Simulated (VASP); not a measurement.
# Where the states of LaS lie

LaS (space group Fm3̄m, No. 225), a = 5.854 Å. An LDA calculation with spin–orbit coupling by VASP (10 × 10 × 10 k-points). Zero is the Fermi level.

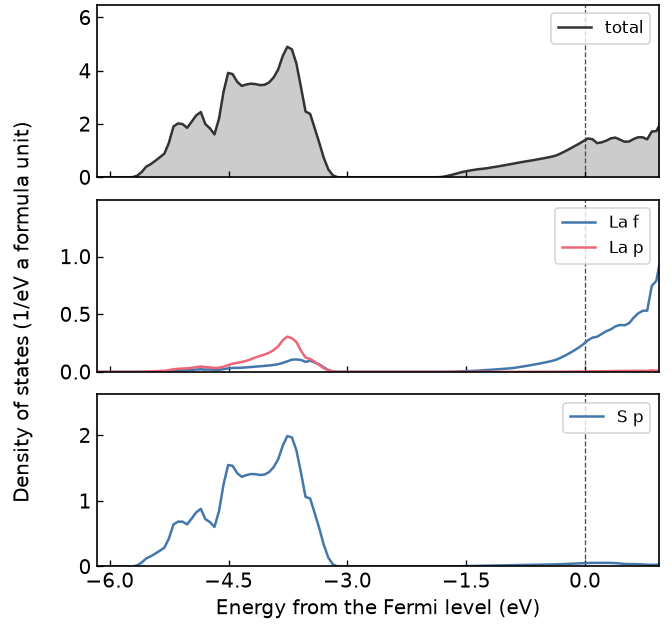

At the Fermi level there are 1.4 states per eV and formula unit. That is more than the 0.50 that the 2 eV below average. Free of electron–phonon enhancement, the electronic heat capacity that goes with it has γ = 3.3 mJ/(mol K²). The filled states reach without a break from zero down to about −1.7 eV and hold 1 electron a formula unit. Below them, between −5.7 and −3.2 eV, lie states for 6 electrons. The run's other 10 electrons a formula unit lie deeper. The curves by orbital count only what lies inside spheres round the atoms. LDA puts the empty La 4f states 2 to 3 eV too low.

Cost of the run (VASP, SCF and DOS, LDA, spin-orbit, LaS, 2 atoms, k-mesh 10×10×10, cutoff 400 eV): 71 s of wall time on 2 MPI ranks of Intel Xeon Platinum 8375C at 2.90GHz (Ice Lake), shared host.
